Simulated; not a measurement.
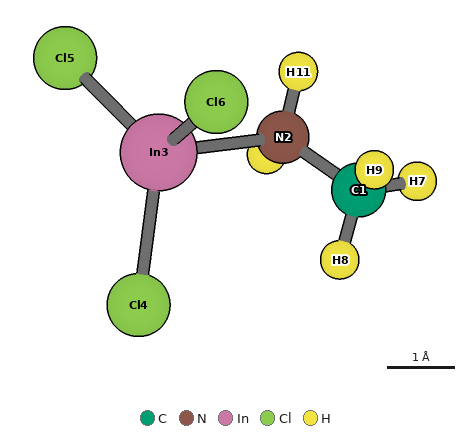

The starting structure (ball-and-stick view, seen at a tilt; atoms are numbered from 1 in the order of the input). Sticks mark near contacts. Bond lengths as drawn: Cl–In 2.33 Å, C–H 1.09 Å, C–N 1.47 Å, H–N 1.02 Å and In–N 2.27 Å.

## Run report: CH$_{5}$Cl$_{3}$InN, molecular dynamics (part 1 of 2)

The run: molecular dynamics of CH$_{5}$Cl$_{3}$InN. Method and program: RKS r2SCAN-rvv10/def2-SVP.

The geometry comes from this level: PBE0-D4/def2-TZVP. Figures and captions count atoms from 1; the log counts them from 0 in places.

The input:
```yaml
crystal:
  periodic: [false, false, false]
  atoms:
    - {symbol: C, position_ang: [0.175534, -1.102327, 0.979719]}
    - {symbol: N, position_ang: [0.702966, -0.333398, -0.160166]}
    - {symbol: In, position_ang: [-0.681537, 1.332779, -0.852629]}
    - {symbol: Cl, position_ang: [-2.540969, 0.034724, -1.389806]}
    - {symbol: Cl, position_ang: [0.617411, 2.160736, -2.598830]}
    - {symbol: Cl, position_ang: [-0.763772, 2.557127, 1.128587]}
    - {symbol: H, position_ang: [0.861752, -1.893090, 1.288164]}
    - {symbol: H, position_ang: [-0.779916, -1.541305, 0.694394]}
    - {symbol: H, position_ang: [0.007044, -0.421832, 1.813712]}
    - {symbol: H, position_ang: [0.871106, -0.940597, -0.956674]}
    - {symbol: H, position_ang: [1.595781, 0.090184, 0.074029]}
basis:
  gaussian: {orbitals: def2-SVP}
hamiltonian: {xc: {name: r2SCAN}, dispersion: rvv10}
md: {timestep: 1 fs, n_steps: 30, ensemble: nvt_nose_hoover, temperature: 700, initial_velocities: maxwell_boltzmann, seed: 884}
```

Run as:
```bash
dft run in.yaml --threads 4 --pin off --events-out ev --progress --plain --max-ram 11315MiB
```

What the program printed:
```
Functional definition: r2SCAN+rVV10
  name "r2SCAN+rVV10"
  cite "Furness, Kaplan, Ning, Perdew & Sun, J. Phys. Chem. Lett. 11, 8208 (2020) doi:10.1021/acs.jpclett.0c02405"
  cite "Furness, Kaplan, Ning, Perdew & Sun, J. Phys. Chem. Lett. 11, 9248 (2020) doi:10.1021/acs.jpclett.0c03077"
  cite "Vydrov & Van Voorhis, J. Chem. Phys. 133, 244103 (2010) doi:10.1063/1.3521275"
  cite "Sabatini, Gorni & de Gironcoli, Phys. Rev. B 87, 041108(R) (2013) doi:10.1103/PhysRevB.87.041108"
  cite "Ning et al., Phys. Rev. B 106, 075422 (2022) doi:10.1103/PhysRevB.106.075422"
  parent "r2scan"
  parameter k0 = 0.174
  parameter k1 = 0.065
  parameter a1 = 4.9479
  exchange = r2scan_x(k0 = k0, k1 = k1, a1 = a1)
  correlation = r2scan_c + rvv10(11.95, 0.0093)
1521 factors; their error is unknown
mean field evaluation 1: about -45330.1313 eV, gradient 5.2e1 eV
mean field evaluation 2: about -45322.4739 eV, gradient 7.7e1 eV
mean field evaluation 4: about -45336.3397 eV, gradient 3.4e0 eV
mean field evaluation 8: about -45336.3675 eV, gradient 7.6e-2 eV
mean field evaluation 16: about -45336.2961 eV, gradient 1.0e-4 eV
mean field -45336.29606355 eV, -1666.0781502901 hartree, gradient 9.0e-6 eV, S^2 0.000000; 0 other end points of the search recorded, 0 dependent functions left out
the calculation of the forces begins
reference -45336.29607900 eV, -1666.0781508580 hartree; 45, 45 occupied and 88, 88 virtual orbitals, 1521 factors
md step     0: t =     0.00 fs  T =   700.0 K  F+E_penalty+E_count = -45336.29606355 eV  E_kin = 0.814338 eV  conserved = -45335.48172555 eV  (29 SCF iters)
these checks for a lower state are left out or cut short: starts, cluster_reference, orbital_swaps, neighbouring_geometries, increment
1521 factors; their error is unknown
mean field -45336.24554909 eV, -1666.0762939183 hartree, gradient 1.2e-5 eV, S^2 0.000000; 0 other end points of the search recorded, 0 dependent functions left out
the calculation of the forces begins
reference -45336.24556455 eV, -1666.0762944862 hartree; 45, 45 occupied and 88, 88 virtual orbitals, 1521 factors
md step     1: t =     1.00 fs  T =   661.4 K  F+E_penalty+E_count = -45336.24554909 eV  E_kin = 0.769451 eV  conserved = -45335.47609900 eV  (32 SCF iters)
[... from here on the SCF iterations and repeated set-up lines of each step are left out, up to the last step ...]
md step     2: t =     2.00 fs  T =   575.0 K  F+E_penalty+E_count = -45336.13874387 eV  E_kin = 0.668958 eV  conserved = -45335.46979669 eV  (31 SCF iters)
md step     3: t =     3.00 fs  T =   514.5 K  F+E_penalty+E_count = -45336.06814321 eV  E_kin = 0.598566 eV  conserved = -45335.46961848 eV  (32 SCF iters)
md step     4: t =     4.00 fs  T =   491.7 K  F+E_penalty+E_count = -45336.04359379 eV  E_kin = 0.571995 eV  conserved = -45335.47169891 eV  (31 SCF iters)
md step     5: t =     5.00 fs  T =   482.4 K  F+E_penalty+E_count = -45336.03438539 eV  E_kin = 0.561144 eV  conserved = -45335.47343215 eV  (31 SCF iters)
md step     6: t =     6.00 fs  T =   464.8 K  F+E_penalty+E_count = -45336.01410080 eV  E_kin = 0.540668 eV  conserved = -45335.47374599 eV  (31 SCF iters)
md step     7: t =     7.00 fs  T =   441.3 K  F+E_penalty+E_count = -45335.98358033 eV  E_kin = 0.513333 eV  conserved = -45335.47071263 eV  (31 SCF iters)
md step     8: t =     8.00 fs  T =   448.3 K  F+E_penalty+E_count = -45335.98927142 eV  E_kin = 0.521555 eV  conserved = -45335.46836939 eV  (31 SCF iters)
md step     9: t =     9.00 fs  T =   504.3 K  F+E_penalty+E_count = -45336.05892016 eV  E_kin = 0.586697 eV  conserved = -45335.47311664 eV  (31 SCF iters)
md step    10: t =    10.00 fs  T =   558.3 K  F+E_penalty+E_count = -45336.12585422 eV  E_kin = 0.649455 eV  conserved = -45335.47759629 eV  (30 SCF iters)
md step    11: t =    11.00 fs  T =   562.4 K  F+E_penalty+E_count = -45336.12800284 eV  E_kin = 0.654291 eV  conserved = -45335.47525601 eV  (32 SCF iters)
md step    12: t =    12.00 fs  T =   534.9 K  F+E_penalty+E_count = -45336.09321119 eV  E_kin = 0.622258 eV  conserved = -45335.47286363 eV  (32 SCF iters)
md step    13: t =    13.00 fs  T =   504.4 K  F+E_penalty+E_count = -45336.05739281 eV  E_kin = 0.586844 eV  conserved = -45335.47283483 eV  (32 SCF iters)
md step    14: t =    14.00 fs  T =   476.3 K  F+E_penalty+E_count = -45336.02413083 eV  E_kin = 0.554078 eV  conserved = -45335.47272511 eV  (32 SCF iters)
md step    15: t =    15.00 fs  T =   452.8 K  F+E_penalty+E_count = -45335.99549486 eV  E_kin = 0.526773 eV  conserved = -45335.47179538 eV  (32 SCF iters)
md step    16: t =    16.00 fs  T =   443.3 K  F+E_penalty+E_count = -45335.98402153 eV  E_kin = 0.515679 eV  conserved = -45335.47183984 eV  (31 SCF iters)
md step    17: t =    17.00 fs  T =   442.6 K  F+E_penalty+E_count = -45335.98593946 eV  E_kin = 0.514874 eV  conserved = -45335.47502091 eV  (31 SCF iters)
md step    18: t =    18.00 fs  T =   418.4 K  F+E_penalty+E_count = -45335.95842612 eV  E_kin = 0.486757 eV  conserved = -45335.47610789 eV  (31 SCF iters)
md step    19: t =    19.00 fs  T =   368.2 K  F+E_penalty+E_count = -45335.89387741 eV  E_kin = 0.428336 eV  conserved = -45335.47045855 eV  (31 SCF iters)
md step    20: t =    20.00 fs  T =   348.3 K  F+E_penalty+E_count = -45335.86879516 eV  E_kin = 0.405172 eV  conserved = -45335.46901689 eV  (32 SCF iters)
md step    21: t =    21.00 fs  T =   373.7 K  F+E_penalty+E_count = -45335.90312744 eV  E_kin = 0.434757 eV  conserved = -45335.47428710 eV  (31 SCF iters)
md step    22: t =    22.00 fs  T =   391.6 K  F+E_penalty+E_count = -45335.92481903 eV  E_kin = 0.455598 eV  conserved = -45335.47573455 eV  (31 SCF iters)
md step    23: t =    23.00 fs  T =   376.6 K  F+E_penalty+E_count = -45335.90454757 eV  E_kin = 0.438145 eV  conserved = -45335.47355635 eV  (32 SCF iters)
md step    24: t =    24.00 fs  T =   348.0 K  F+E_penalty+E_count = -45335.86889521 eV  E_kin = 0.404851 eV  conserved = -45335.47184225 eV  (32 SCF iters)
md step    25: t =    25.00 fs  T =   331.5 K  F+E_penalty+E_count = -45335.84731315 eV  E_kin = 0.385649 eV  conserved = -45335.47010824 eV  (31 SCF iters)
md step    26: t =    26.00 fs  T =   347.0 K  F+E_penalty+E_count = -45335.86525722 eV  E_kin = 0.403660 eV  conserved = -45335.47072882 eV  (31 SCF iters)
md step    27: t =    27.00 fs  T =   381.3 K  F+E_penalty+E_count = -45335.90932753 eV  E_kin = 0.443530 eV  conserved = -45335.47571111 eV  (31 SCF iters)
md step    28: t =    28.00 fs  T =   381.0 K  F+E_penalty+E_count = -45335.91028770 eV  E_kin = 0.443240 eV  conserved = -45335.47782296 eV  (31 SCF iters)
md step    29: t =    29.00 fs  T =   333.2 K  F+E_penalty+E_count = -45335.84717418 eV  E_kin = 0.387661 eV  conserved = -45335.47113593 eV  (31 SCF iters)
these checks for a lower state are left out or cut short: starts, cluster_reference, orbital_swaps, neighbouring_geometries, increment
1521 factors; their error is unknown
mean field -45335.81555697 eV, -1666.0604919992 hartree, gradient 1.3e-5 eV, S^2 0.000000; 0 other end points of the search recorded, 0 dependent functions left out
the calculation of the forces begins
reference -45335.81557273 eV, -1666.0604925782 hartree; 45, 45 occupied and 88, 88 virtual orbitals, 1521 factors
1521 factors; their error is unknown
mean field evaluation 256: about -45335.8799 eV, gradient 1.4e0 eV
mean field -45335.81555697 eV, -1666.0604919992 hartree, gradient 2.3e-5 eV, S^2 0.000000; 1 other end points of the search recorded, 0 dependent functions left out
the calculation of the forces begins
reference -45335.81557273 eV, -1666.0604925782 hartree; 45, 45 occupied and 88, 88 virtual orbitals, 1521 factors
md step    30: t =    30.00 fs  T =   309.9 K  F+E_penalty+E_count = -45335.81555697 eV  E_kin = 0.360463 eV  conserved = -45335.46752137 eV  (31 SCF iters)
```

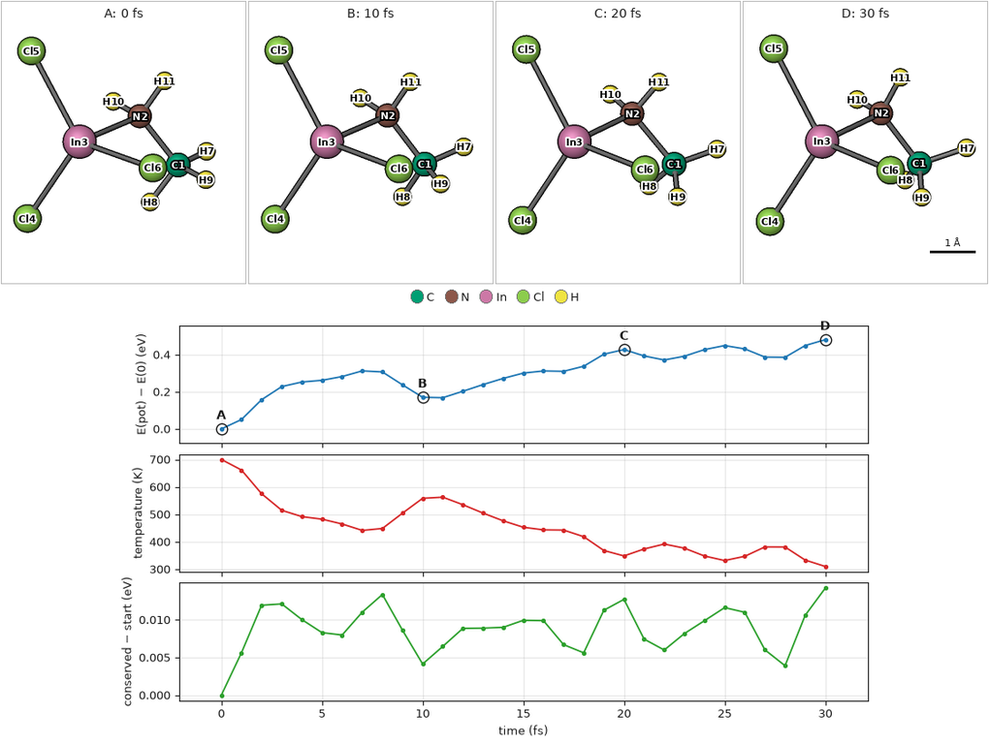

Frames of the molecular dynamics (ball-and-stick, seen at a tilt) above the curves, on which the letters mark them. The trajectory kept here has 31 frames over 30 fs. The temperature starts at 700 K, ranges from 310 to 700 K and averages 378 K over the second half. The potential energy ends 0.481 eV above its first value. The conserved quantity stays within 0.014 eV. After an unweighted best fit of the last frame on the first, the root-mean-square displacement is 0.43 Å, and H8 has moved furthest (0.84 Å).

```
Total energy: -45335.81557273 eV, -1666.0604925782 hartree
Atom 0 at     0.221845    -1.285731     0.899411 Å, force     3.295047    -0.176596     0.091345 eV/Å
Atom 1 at     0.772641    -0.486650    -0.247629 Å, force    -2.312797    -2.019725    -1.297992 eV/Å
Atom 2 at    -0.661533     1.295126    -0.844075 Å, force     0.114930     0.450093     0.314594 eV/Å
Atom 3 at    -2.610213     0.066831    -1.336479 Å, force     0.092831    -0.024043     0.022285 eV/Å
Atom 4 at     0.658142     2.221736    -2.597205 Å, force    -0.160880    -0.207953     0.276122 eV/Å
Atom 5 at    -0.854813     2.735542     1.118719 Å, force     0.182105    -0.750395    -0.736150 eV/Å
Atom 6 at     1.012783    -1.405410     1.686687 Å, force    -0.340037    -0.123857    -0.527634 eV/Å
Atom 7 at    -0.086480    -2.279074     0.587224 Å, force    -0.250794    -0.155474    -0.297686 eV/Å
Atom 8 at    -0.539008    -0.773190     1.383007 Å, force    -2.079990     1.171875     0.874032 eV/Å
Atom 9 at     0.952468    -1.191001    -1.008923 Å, force    -0.198644     1.240500     0.482009 eV/Å
Atom 10 at     1.622013    -0.003153    -0.121943 Å, force     1.658230     0.595573     0.799076 eV/Å
Dipole moment:     0.845342    -1.212979     0.399699 e Å
```

Trajectory as extended XYZ (Å, eV, eV/Å), 31 frames, from step=0 to step=30:
```
11
Properties=species:S:1:pos:R:3:forces:R:3 step=0 time_fs=0.0 energy=-45336.29606 temperature=700.0
C     0.1755   -1.1023    0.9797    0.0884   0.0766  -0.1391
N     0.7030   -0.3334   -0.1602   -0.2782   0.0156   0.1800
In   -0.6815    1.3328   -0.8526    0.0121  -0.0037  -0.0049
Cl   -2.5410    0.0347   -1.3898   -0.2943  -0.2276  -0.0746
Cl    0.6174    2.1607   -2.5988    0.2110   0.1319  -0.2811
Cl   -0.7638    2.5571    1.1286   -0.0064   0.1811   0.3334
H     0.8618   -1.8931    1.2882    0.1989  -0.2458   0.1059
H    -0.7799   -1.5413    0.6944   -0.3020  -0.1121  -0.0990
H     0.0070   -0.4218    1.8137   -0.0630   0.2275   0.2404
H     0.8711   -0.9406   -0.9567    0.0941  -0.1963  -0.3049
H     1.5958    0.0902    0.0740    0.3393   0.1526   0.0439
11
Properties=species:S:1:pos:R:3:forces:R:3 step=1 time_fs=1.0 energy=-45336.24555 temperature=661.4
C     0.1760   -1.1095    0.9666   -0.3057   0.9561   1.1942
N     0.7067   -0.3427   -0.1557   -0.9850  -0.7969  -1.3529
In   -0.6811    1.3313   -0.8527    0.0253  -0.0012   0.0529
Cl   -2.5422    0.0366   -1.3878   -0.3022  -0.2309  -0.0796
Cl    0.6184    2.1627   -2.5985    0.2063   0.1178  -0.2609
Cl   -0.7671    2.5641    1.1291    0.0051   0.1362   0.2678
H     0.8789   -1.8534    1.3152    0.4437  -0.5823   0.1669
H    -0.7709   -1.5969    0.7012   -0.0507   0.1442  -0.1209
H     0.0019   -0.3910    1.8231   -0.0463  -0.6095  -0.7441
H     0.8836   -0.9548   -0.9769   -0.1159   0.3706   0.4580
H     1.5799    0.0910    0.0497    1.1255   0.4960   0.4186
11
Properties=species:S:1:pos:R:3:forces:R:3 step=2 time_fs=2.0 energy=-45336.13874 temperature=575.0
C     0.1762   -1.1158    0.9545   -0.4611   1.1993   2.2001
N     0.7098   -0.3526   -0.1521   -1.1536  -1.0946  -2.4316
In   -0.6807    1.3298   -0.8528    0.0378   0.0056   0.1070
Cl   -2.5435    0.0385   -1.3857   -0.3096  -0.2335  -0.0843
Cl    0.6195    2.1647   -2.5982    0.2007   0.1037  -0.2401
Cl   -0.7704    2.5711    1.1297    0.0168   0.0903   0.2030
H     0.9003   -1.8193    1.3438    0.4283  -0.6441   0.1253
H    -0.7624   -1.6512    0.7068    0.2537   0.4280  -0.1260
H    -0.0037   -0.3661    1.8254   -0.0854  -1.1327  -1.3147
H     0.8950   -0.9655   -0.9927   -0.2618   0.7023   0.9454
H     1.5748    0.0965    0.0294    1.3342   0.5756   0.6157
11
Properties=species:S:1:pos:R:3:forces:R:3 step=3 time_fs=3.0 energy=-45336.06814 temperature=514.5
C     0.1760   -1.1212    0.9442   -0.2863   0.9343   2.9449
N     0.7121   -0.3632   -0.1502   -0.6366  -0.7117  -2.9356
In   -0.6802    1.3283   -0.8528    0.0519   0.0172   0.1568
Cl   -2.5449    0.0403   -1.3837   -0.3164  -0.2355  -0.0880
Cl    0.6207    2.1668   -2.5980    0.1942   0.0901  -0.2188
Cl   -0.7738    2.5782    1.1303    0.0284   0.0430   0.1394
H     0.9259   -1.7913    1.3737    0.1506  -0.4823  -0.0500
H    -0.7514   -1.7013    0.7112    0.5001   0.6729  -0.1389
H    -0.0102   -0.3519    1.8151   -0.1712  -1.3467  -1.4988
H     0.9039   -0.9694   -0.9994   -0.3179   0.7442   1.0607
H     1.5824    0.1075    0.0149    0.8031   0.2746   0.6283
11
Properties=species:S:1:pos:R:3:forces:R:3 step=4 time_fs=4.0 energy=-45336.04359 temperature=491.7
C     0.1756   -1.1259    0.9362    0.1375   0.4188   3.3977
N     0.7139   -0.3743   -0.1503    0.1614   0.1386  -2.9164
In   -0.6798    1.3268   -0.8528    0.0694   0.0340   0.2010
Cl   -2.5463    0.0420   -1.3818   -0.3223  -0.2372  -0.0906
Cl    0.6218    2.1688   -2.5979    0.1861   0.0773  -0.1975
Cl   -0.7771    2.5852    1.1310    0.0396  -0.0059   0.0776
H     0.9528   -1.7680    1.4030   -0.2466  -0.2498  -0.2979
H    -0.7357   -1.7451    0.7143    0.6179   0.8226  -0.1695
H    -0.0182   -0.3507    1.7905   -0.2964  -1.2815  -1.3467
H     0.9098   -0.9662   -0.9961   -0.2757   0.5081   0.7920
H     1.5978    0.1212    0.0065   -0.0709  -0.2250   0.5502
11
Properties=species:S:1:pos:R:3:forces:R:3 step=5 time_fs=5.0 energy=-45336.03438 temperature=482.4
C     0.1753   -1.1302    0.9310    0.6912  -0.1815   3.4260
N     0.7159   -0.3853   -0.1524    0.7501   1.1338  -2.4381
In   -0.6794    1.3254   -0.8529    0.0905   0.0557   0.2387
Cl   -2.5479    0.0437   -1.3798   -0.3266  -0.2385  -0.0917
Cl    0.6231    2.1709   -2.5978    0.1759   0.0652  -0.1760
Cl   -0.7804    2.5923    1.1317    0.0498  -0.0560   0.0178
H     0.9774   -1.7471    1.4296   -0.6001  -0.0702  -0.5220
H    -0.7140   -1.7809    0.7158    0.5808   0.8425  -0.2192
H    -0.0291   -0.3617    1.7529   -0.4696  -0.9220  -0.8618
H     0.9130   -0.9582   -0.9851   -0.1357   0.0330   0.1669
H     1.6125    0.1327    0.0033   -0.8063  -0.6620   0.4594
11
Properties=species:S:1:pos:R:3:forces:R:3 step=6 time_fs=6.0 energy=-45336.01410 temperature=464.8
C     0.1756   -1.1347    0.9285    1.3043  -0.8282   2.9265
N     0.7184   -0.3955   -0.1562    0.9203   1.9988  -1.6551
In   -0.6789    1.3239   -0.8529    0.1142   0.0812   0.2693
Cl   -2.5495    0.0452   -1.3779   -0.3289  -0.2395  -0.0915
Cl    0.6244    2.1730   -2.5978    0.1630   0.0539  -0.1546
Cl   -0.7837    2.5993    1.1324    0.0590  -0.1065  -0.0400
H     0.9963   -1.7268    1.4511   -0.8121   0.0112  -0.6505
H    -0.6868   -1.8087    0.7152    0.3954   0.7195  -0.2865
H    -0.0446   -0.3816    1.7071   -0.7120  -0.2389  -0.0472
H     0.9149   -0.9498   -0.9725    0.0676  -0.5583  -0.6548
H     1.6194    0.1379    0.0046   -1.1708  -0.8933   0.3844
11
Properties=species:S:1:pos:R:3:forces:R:3 step=7 time_fs=7.0 energy=-45335.98358 temperature=441.3
C     0.1769   -1.1398    0.9283    1.9069  -1.4371   2.0061
N     0.7215   -0.4044   -0.1612    0.7070   2.4242  -0.9699
In   -0.6784    1.3224   -0.8528    0.1397   0.1085   0.2934
Cl   -2.5513    0.0468   -1.3760   -0.3292  -0.2401  -0.0901
Cl    0.6257    2.1752   -2.5978    0.1477   0.0430  -0.1335
Cl   -0.7870    2.6063    1.1331    0.0671  -0.1563  -0.0955
H     1.0074   -1.7064    1.4664   -0.8462  -0.0028  -0.6484
H    -0.6558   -1.8296    0.7118    0.0984   0.4670  -0.3683
H    -0.0668   -0.4037    1.6609   -1.0184   0.6606   0.9408
H     0.9175   -0.9468   -0.9662    0.2374  -0.9919  -1.2712
H     1.6152    0.1345    0.0095   -1.1104  -0.8751   0.3366
11
Properties=species:S:1:pos:R:3:forces:R:3 step=8 time_fs=8.0 energy=-45335.98927 temperature=448.3
C     0.1797   -1.1461    0.9298    2.2910  -1.6548   1.1109
N     0.7251   -0.4116   -0.1668    0.2204   2.1311  -0.8500
In   -0.6780    1.3209   -0.8528    0.1665   0.1354   0.3130
Cl   -2.5531    0.0482   -1.3741   -0.3273  -0.2401  -0.0881
Cl    0.6271    2.1773   -2.5978    0.1304   0.0325  -0.1129
Cl   -0.7903    2.6133    1.1338    0.0742  -0.2043  -0.1485
H     1.0103   -1.6860    1.4755   -0.6905  -0.1014  -0.5028
H    -0.6238   -1.8460    0.7049   -0.2366   0.1376  -0.4529
H    -0.0987   -0.4196    1.6236   -1.2659   1.3425   1.6445
H     0.9223   -0.9533   -0.9721    0.2665  -0.9769  -1.2423
H     1.6003    0.1228    0.0176   -0.6286  -0.6017   0.3291
11
Properties=species:S:1:pos:R:3:forces:R:3 step=9 time_fs=9.0 energy=-45336.05892 temperature=504.3
C     0.1844   -1.1537    0.9321    2.0903  -1.0626   0.7180
N     0.7288   -0.4173   -0.1730   -0.4573   1.1858  -1.3183
In   -0.6775    1.3195   -0.8527    0.1947   0.1605   0.3296
Cl   -2.5550    0.0496   -1.3722   -0.3235  -0.2393  -0.0859
Cl    0.6285    2.1794   -2.5979    0.1117   0.0222  -0.0930
Cl   -0.7935    2.6202    1.1344    0.0803  -0.2502  -0.1988
H     1.0067   -1.6667    1.4797   -0.3454  -0.2757  -0.2162
H    -0.5941   -1.8612    0.6937   -0.4980  -0.1662  -0.5095
H    -0.1428   -0.4225    1.6021   -1.2033   1.2640   1.5821
H     0.9297   -0.9691   -0.9898    0.1569  -0.5195  -0.5769
H     1.5794    0.1053    0.0289    0.1935  -0.1191   0.3689
```

Time and hardware: the run behind this (11 atoms in its input) needed 4.2 min of wall time on 4 threads of Arm Neoverse V1. The host was shared with other jobs. The program was a development build.
